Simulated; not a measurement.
## From HSE06 to G0W0: MgO (Fm-3m)

How far does one-shot GW move the HSE06 gap of MgO (Fm-3m)?

Main program and level: unnamed code; HSE06, then G0W0 on it, plane waves, PAW.

**What was measured.**

- Gap 7.83 eV: direct gap at Gamma, low temperature; bulk crystal (literature value) (quoted in “The Band-Gap Studies of Short-Period CdO/MgO Superlattices”, 2021, pmc:8035356).

### 1. Set-up

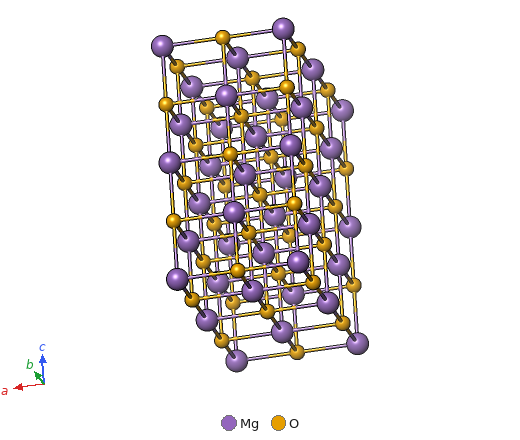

Start, viewed from a free direction; magnesium purple, oxygen orange. 1×2×2 cells are drawn. This picture shows the conventional cell, with its axes. Some periodic images of atoms are drawn too.

The cell and positions are those that the Materials Project relaxed with its own functionals (PBE, PBE+U or r2SCAN), kept fixed.

The logs state that the PAW files were generated under PBE.

### 2. The starting point: HSE06

HSE06 mixes in a quarter of exact exchange at short range.

This step: DFT, HSE06, plane waves, PAW; PAW set soft_1.

input.yaml

```yaml
crystal:
  lattice:
    - [0.0, 2.0970013927, 2.0970013927]
    - [2.0970013927, 0.0, 2.0970013927]
    - [2.0970013927, 2.0970013927, 0.0]
  atoms:
    - { symbol: Mg, position: [0.0, 0.0, 0.0] }
    - { symbol: O, position: [0.5, 0.5, 0.5] }
kpoints:
  mp_grid: { grid: [6, 6, 6] }
  band_path:
    path:
      - [0.0, 0.0, 0.0]
      - [0.5, 0.0, 0.5]
      - [0.625, 0.25, 0.625]
      - [0.375, 0.375, 0.75]
      - [0.5, 0.5, 0.5]
      - [0.5, 0.25, 0.75]
    npoints: 1
hamiltonian:
  xc: hse06
  pseudopotentials: { kind: paw, paw: { folder: soft_1 } }
scf:
  occupations: { method: fixed }
  n_extra_bands: 4
output:
  eigenvalues: true
```

Started as:

```sh
$ dft run input.yaml --threads 4 --pin off --max-ram 138240MiB --backend cuda --events-out ev --progress --plain --runs-dir out --devices 1 --max-vram 26GiB
```

Numbers of over 12 decimals in the logs are rounded to 6 here.

Output:

```text
scf.n_extra_bands = 4 over 8 filled bands (N_el = 16.0): the run solves 12 bands
GPUs: using 1 of 1 available (devices: 1).
Engine: dft, x86_64-unknown-linux-gnu
Pseudopotentials: kind: paw
Pseudopotential: Mg, paw, valence charge 10, recommended cutoff 420 eV (normal), soft_1/Mg.paw
Pseudopotential: O, paw, valence charge 6, recommended cutoff 420 eV (normal), soft_1/O.paw
Functional definition: HSE06
  parameter a = 0.25
  parameter omega = 0.11/bohr
  exchange = pbe_x - a*pbe_x_sr(omega) + a*exact_x_sr(omega)
  correlation = pbe_c
davidson cushion auto → on  (no smearing: the cushion is to keep the highest requested band from converging to the state above it; pin scf.eigensolver.cushion to override)
device memory: the entry about to start is reckoned to put 0.4 GiB on a device that reports 66.6 GiB free (of which the cap on the GPU budget leaves the run 26.0 GiB)
GPU FFT provider: cuFFT
GPU libraries: cuBLAS 13.8.2, cuFFT 12.4.0, cuSOLVER 12.3.4
Crystal: 2 atoms, lattice volume = 18.443 Å³
Basis set: ecut = 420 eV, 339 PW (Γ)
Bands: 12, of which v1, the nominal top of the filled ones, is band 8 counted from 1 (7 counted from 0)
Symmetry: 48 space group operations
Space group: Fm-3m (ITA 225), of the structure as read, at distance tolerance 2.6e-5 Å
k-points: 16 of 216
Non-local potential: Mg, projectors of the file, l = 0: 3, l = 1: 2, l = 2: 1
Non-local potential: O, projectors of the file, l = 0: 2, l = 1: 2, l = 2: 1
PAW form: soft (Blöchl's): semilocal exchange-correlation on the pseudo side does not see the compensation charge
PAW frozen core: Mg, regenerated for the run's functional, and the local potential with it (the file was generated under x = pbe(κ = 0.804, μ = 0.219515), c = pbe(β = 0.066725))
PAW frozen core: O, regenerated for the run's functional, and the local potential with it (the file was generated under x = pbe(κ = 0.804, μ = 0.219515), c = pbe(β = 0.066725))
PAW one-centre angular grid: Mg, 110 points (default); XC on 96 Gauss nodes
PAW one-centre angular grid: O, 110 points (default); XC on 96 Gauss nodes
Initial density: superposition of atomic densities (chi_scale 0.1, normalization cell, long waves kept (reshape's long-wave potential 0.00 eV rms))
Initial wavefunctions: pseudopotential atomic-orbital guess
GPU buffer pool allocated for 8000 grid points (all kernels)
GPU transforms: local potential and band sums: pruned to the plane-wave sphere, on 20×20×20
Functional: x = pbe(κ = 0.804, μ = 0.219515), c = pbe(β = 0.066725), warm-up for x = pbe(κ = 0.804, μ = 0.219515) + 0.25 (exact − pbe) at short range (hse, ω = 0.207870 Å⁻¹), c = pbe(β = 0.066725); HSE06 as pw.x's `hse` composes it (authors' and Libxc's form: `xc: wpbeh`)
SCF iter   1: F=—  HF=-2494.076662 eV  |F-HF|=—  |Δ(HF+E_count)|=         —  Δρ=7.14e-2  dr2=5.01e-1  ethr=1.00e-1  ⟨swp⟩=5.8  Hψ=676  notcnv=0
preconditioner: auto → none  [insulator: Δε(μ)=4.532 eV  Ē_g=18.572 eV  n_scr=8 (ndim 8)  ℏωp=24.5 eV  f_vac=0.000]
SCF iter   2: F=—  HF=-2494.073677 eV  |F-HF|=—  |Δ(HF+E_count)|=   2.99e-3  Δρ=2.87e-2  dr2=8.11e-2  ethr=3.13e-3  ⟨swp⟩=3.6  Hψ=527  notcnv=0  defer=2
iter 3 solved again at ethr=1.84e-5 eV; its pass at ethr=5.07e-4 eV (dr2=2.94e-3 eV) is discarded
SCF iter   3: F=—  HF=-2494.123925 eV  |F-HF|=—  |Δ(HF+E_count)|=   5.02e-2  Δρ=4.78e-3  dr2=2.89e-3  ethr=1.84e-5  ⟨swp⟩=2.9  Hψ=975  notcnv=0  defer=1
SCF iter   4: F=-2494.126237 eV  HF=-2494.127505 eV  |F-HF|=1.27e-3  |Δ(HF+E_count)|=   3.58e-3  Δρ=3.51e-3  dr2=1.53e-3  ethr=1.80e-5  ⟨swp⟩=3.1  Hψ=575  notcnv=0
SCF 1 stopped early in 4 iterations: F = -2494.126237 eV  dr2 = 1.53e-3
  greatest PAW one-centre occupation: 1.000 electrons in one spin orbital (limit 2), on the Mg atom at site 0 (counted from 0), in its partial waves of l = 0
device memory: the entry about to start is reckoned to put 1.1 GiB on a device that reports 66.6 GiB free (of which the cap on the GPU budget leaves the run 26.0 GiB)
GPU FFT provider: cuFFT
GPU libraries: cuBLAS 13.8.2, cuFFT 12.4.0, cuSOLVER 12.3.4
Initial density: handed on by an earlier stage of this run
Initial wavefunctions: those handed on with the density
GPU buffer pool allocated for 8000 grid points (all kernels)
GPU transforms: local potential and band sums: pruned to the plane-wave sphere, on 20×20×20
Functional: x = pbe(κ = 0.804, μ = 0.219515) + 0.25 (exact − pbe) at short range (hse, ω = 0.207870 Å⁻¹), c = pbe(β = 0.066725); HSE06 as pw.x's `hse` composes it (authors' and Libxc's form: `xc: wpbeh`)
Exchange kernel: α = 0.2500, screened, ω = 0.2079 Å⁻¹, Wigner–Seitz truncation, v(0) = 1038.1552 eV·Å³, q-mesh 6×6×6, nearest image of the exchange supercell L = 17.79 Å, pair-density grid 12×12×12, without the augmentation charges, whose exchange is taken in its separable form by FFT convolution over the k-point mesh (sized by the pseudopotential files, 18×18×18 at the most), smooth part of the exact exchange by density-matrix convolution in up to 856.1 MiB of GPU memory as planned if the GPU has room (build and FFT work areas not counted)
Frozen-core exchange: fock
SCF iter   1: F=—  HF=-2494.346867 eV  |F-HF|=—  |Δ(HF+E_count)|=         —  Δρ=9.52e-3  dr2=5.65e-3  ethr=9.58e-5  ⟨swp⟩=4.2  Hψ=727  notcnv=0
preconditioner: auto → none  [insulator: Δε(μ)=6.547 eV  Ē_g=21.198 eV  n_scr=8 (ndim 8)  ℏωp=24.5 eV  f_vac=0.000]
SCF iter   2: F=—  HF=-2494.344380 eV  |F-HF|=—  |Δ(HF+E_count)|=   2.49e-3  Δρ=2.55e-3  dr2=1.03e-3  ethr=3.21e-5  ⟨swp⟩=2.4  Hψ=455  notcnv=0
SCF iter   3: F=—  HF=-2494.347370 eV  |F-HF|=—  |Δ(HF+E_count)|=   2.99e-3  Δρ=1.22e-3  dr2=1.06e-4  ethr=3.84e-6  ⟨swp⟩=3.0  Hψ=566  notcnv=0
SCF iter   4: F=—  HF=-2494.347330 eV  |F-HF|=—  |Δ(HF+E_count)|=   4.01e-5  Δρ=2.14e-4  dr2=5.43e-6  ethr=5.27e-7  ⟨swp⟩=2.4  Hψ=460  notcnv=0
SCF iter   5: F=-2494.347329 eV  HF=-2494.347329 eV  |F-HF|=1.01e-7  |Δ(HF+E_count)|=   1.06e-6  Δρ=2.12e-5  dr2=1.14e-6  ethr=2.70e-8  ⟨swp⟩=3.0  Hψ=511  notcnv=0
SCF 2 stopped early in 5 iterations: F = -2494.347329 eV  dr2 = 1.14e-6
hybrid outer 1: dexx = +3.586e-3 eV, tail = 3.50e-5 eV
GPU FFT provider: cuFFT
GPU libraries: cuBLAS 13.8.2, cuFFT 12.4.0, cuSOLVER 12.3.4
GPU buffer pool allocated for 8000 grid points (all kernels)
GPU transforms: local potential and band sums: pruned to the plane-wave sphere, on 20×20×20
Exchange kernel: α = 0.2500, screened, ω = 0.2079 Å⁻¹, Wigner–Seitz truncation, v(0) = 1038.1552 eV·Å³, q-mesh 6×6×6, nearest image of the exchange supercell L = 17.79 Å, pair-density grid 12×12×12, without the augmentation charges, whose exchange is taken in its separable form by FFT convolution over the k-point mesh (sized by the pseudopotential files, 18×18×18 at the most), smooth part of the exact exchange by density-matrix convolution in up to 856.1 MiB of GPU memory as planned if the GPU has room (build and FFT work areas not counted)
Frozen-core exchange: fock
SCF iter   1: F=—  HF=-2494.347328 eV  |F-HF|=—  |Δ(HF+E_count)|=         —  Δρ=5.05e-5  dr2=6.16e-7  ethr=1.09e-6  ⟨swp⟩=2.0  Hψ=448  notcnv=0
preconditioner: auto → none  [insulator: Δε(μ)=6.625 eV  Ē_g=21.224 eV  n_scr=8 (ndim 8)  ℏωp=24.5 eV  f_vac=0.000]
iter 2 solved again at ethr=2.89e-11 eV; its pass at ethr=2.76e-9 eV (dr2=4.63e-9 eV) is discarded
SCF iter   2: F=-2494.347328 eV  HF=-2494.347328 eV  |F-HF|=9.84e-9  |Δ(HF+E_count)|=   6.45e-9  Δρ=9.80e-6  dr2=1.78e-8  ethr=2.89e-11  ⟨swp⟩=2.8  Hψ=1123  notcnv=0
SCF 3 converged in 2 iterations: F = -2494.347328 eV  dr2 = 1.78e-8
hybrid outer 2: dexx = +1.471e-7 eV, tail = 5.04e-8 eV, Δε = 2.56e-3 eV (about 2.13e-4 eV left of the loop's levels)
device memory: the entry about to start is reckoned to put 0.3 GiB on a device that reports 66.6 GiB free (of which the cap on the GPU budget leaves the run 26.0 GiB)
NSCF: frozen V_eff on 6 k-points
hybrid SCF converged: 2 outer / 7 inner (+4 warm-up), last move |dexx| = 1.47e-7 eV, tail = 5.04e-8 eV
Stability not checked: this state was not tested for a lower state beside it, because the functional holds exact exchange (a hybrid, or Hartree-Fock), whose exchange loop this test does not read (fock_operator; see scf.lower_state_search)
Free energy (F): -2494.347328 eV
Frozen-core exchange: fock
Harris-Foulkes:  -2494.347328 eV  (|F-HF|=9.84e-9)
Internal energy: -2494.347328 eV  (E = F + TS)
E sigma→0 (E₀):  -2494.347328 eV
Fermi energy:    6.957005 eV
--- Per-component energies (eV) ---
  E_band       = -338.424687
  E_kinetic    = 244.951460
  E_local      = -1685.008922  (includes V_loc(G=0)·N_el)
  E_nonlocal   = 244.882964
  E_hartree    = 559.934177
  E_xc         = -81.320228
  E_vxc        = -103.221794  (∫ρ·V_xc dr)
  E_exx        = -71.543991  (= α·E_x^exact, valence–valence)
  E_paw        = -411.263352  (= ΣΔE_a)
  E_vpaw       = -16.810496  (= ΣTr[D̂ρ^β])
  E_aug_tail   = 0.000760  (compensation charges beyond the density's cutoff)
  E_ewald      = -1294.918655
  E_core_change = -0.061541  (= ΣΔE_core)
  E_smearing   = -0.000000  (= −TS)
  E_closure    = 0.000000  (closes the sum)
  Σ components = -2494.347328   (vs F -2494.347328, Δ=-4.55e-13)
--- Band table (eV; the first three rows and the last of 16) ---
  k-point 0: bands = [... 4 lower, -11.9188, 6.9570, 6.9570, 6.9570, 13.5822, 24.8113, 24.8113, 24.8113]
  k-point 1: bands = [... 4 lower, -11.6043, 5.3894, 6.7646, 6.7646, 15.0404, 22.4443, 25.4345, 25.4345]
  k-point 2: bands = [... 4 lower, -10.9005, 3.0300, 6.4041, 6.4041, 16.5790, 21.5038, 25.7423, 25.7423]
  k-point 15: bands = [... 4 lower, -10.2131, 3.1244, 4.5389, 5.1517, 19.4467, 20.5775, 21.7193, 25.9089]
```

Wall time 8.2 s (1 × NVIDIA H100 80GB HBM3 (shared by 3 runs) with 4 threads of AMD EPYC 7R13 (Zen 3), shared host); peak memory 0.99 GiB.

In the SCF lines HF is the Harris–Foulkes energy and dr2 the Hartree energy of the density residual, in eV; the loop may stop once dr2 is under the threshold and the program's other checks hold. Hψ counts applications of the Hamiltonian.

This step gave:

```yaml
gap: 6.625 eV
valence_top_at: Γ
conduction_bottom_at: Γ
least_direct_gap: 6.625 eV
exact_exchange_fraction: 0.25
```

Over mesh and listed points the gap is 6.625 eV, direct, at k = Γ.

[end of part 1 of 2]

[Paths, hosts, dates, memory and timing lines, banners, echoed tables and standing remarks are left out of the program output.]

[Logs are printed without paths, hosts, clocks, repeated set-up lines and the standing remarks that a program may print on its own settings, such as how far it seeks lower states.]

[Runs of the session that timed out or met a known fault of the program may be left out.]

[Cells called generated may have been cut or substituted from an entry of the Crystallography Open Database or the Materials Project.]

[Hosts, paths, dates, database ids (printed as entryN), source tags and the programs' standing remarks are cut or masked in the printed files.]

[Where an RPA ε∞ is given, it is that of the G0W0 mesh and is not shown converged in it. Names of k-points follow the symmetry that the program found, which can be lower than the space group named. Band edges on a path are those of the sampled points; other points can move an edge, and change direct to indirect where valleys lie close.]

[Hybrid gaps are those of their k-mesh and are not shown converged in it.]
